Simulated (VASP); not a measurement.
## AlRu: energy above the fitted minimum against volume, fitted and tested on a withheld row

System: AlRu, 1 Al and 1 Ru in the cell, space group Pm-3m. From the study “A VASP study of AlRu (PBEsol): structure first, properties next”.

Method: Birch-Murnaghan fit, PBEsol; plane waves and PAW (VASP 6.6.1). Spin-orbit coupling is left out; it would split some degenerate bands. The k-sampling is coarse for a metal, so the Fermi level, pressures and the shape of the cell carry errors. With an odd electron count and no spin the cell is a metal by construction. No search among competing phases was made, and a listed structure need not be the one stable at ambient conditions. All values are for a static lattice at zero temperature.

Results; the value marked ? is withheld:

```tsv
volume (Å³/atom)	energy above the fitted minimum (eV/atom)
12.393	0.03874
12.657	0.01710
12.921	0.00452
13.184	0.00006
13.448	0.00281
13.712	?
13.975	0.02727
```

Q: Fit the rows given and predict the energy above the fitted minimum at volume = 13.712 Å³/atom.

**Law.** Energy against volume follows the Birch–Murnaghan form, which is a polynomial in the Eulerian strain: third order, a cubic in t = (V/13.184)^(−2/3) − 1. In symbols, E = c0 + c1 t + c2 t² + c3 t³, with energy above the fitted minimum in eV/atom.

**Fit.** Least squares on 6 rows gives c0 = 4.4802e-5, c1 = 0.0549945, c2 = 20.3477 and c3 = 3.92726.

```tsv
volume (Å³/atom)	t	computed	fit	computed − fit
12.393	0.042111	0.03874	0.038737	0.000003
12.657	0.027569	0.01710	0.017108	-0.000008
12.921	0.013524	0.00452	0.004520	0.000000
13.184	0	0.00006	0.000045	0.000015
13.448	-0.013131	0.00281	0.002822	-0.000012
13.975	-0.038099	0.02727	0.027268	0.000002
```

The slope vanishes at t = -0.001352, so the minimum lies at V = 13.184 × (1 + t)^(−3/2) = 13.21 Å³/atom. There B = V d²E/dV² = (4/9)(1 + t)² (d²E/dt²) / V = 219 GPa.

**Prediction.** At volume = 13.712 Å³/atom, t = -0.025839, so the law predicts 0.012141 eV/atom. The computed value is 0.01209 eV/atom, 0.000051 below the prediction. The row lies between fitted rows, so this is an interpolation. The miss is 5.8 times the rms residual of the fit, 0.000009.

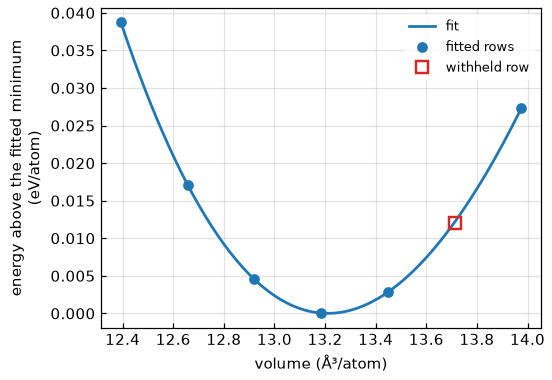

The rows, the fitted law and the withheld row.

Measured cost of this study's runs, whether or not they are used above (VASP, PBEsol, AlRu, 2 atoms, cutoff 400 eV), all on 2 MPI ranks of AMD EPYC 9R14 (Zen 4), shared host:

| run | k-mesh | runs | wall time |
| --- | --- | --- | --- |
| cell relaxation | 8×8×8 | 2 | 3.4 to 6.8 s each |
| SCF | 8×8×8 | 3 | 3.4 to 3.8 s each |
| SCF and bands | 8×8×8 | 1 | 8 s |
| SCF and DOS | 11×11×11 | 1 | 5.8 s |

[Lines on the potential files, build, host, timing and source positions are cut from VASP's logs without a mark.]

[Logs are printed without paths, hosts, clocks, repeated set-up lines and the standing remarks that a program may print on its own settings, such as how far it seeks lower states.]

[Hosts, paths, dates, database ids (printed as entryN), source tags and the programs' standing remarks are cut or masked in the printed files.]

[A measured line is paired with the nearest computed mode of its activity, which favours agreement.]

[In band tables of VASP the shares of atoms and orbitals are scaled to a sum of 1 inside the atoms' spheres.]
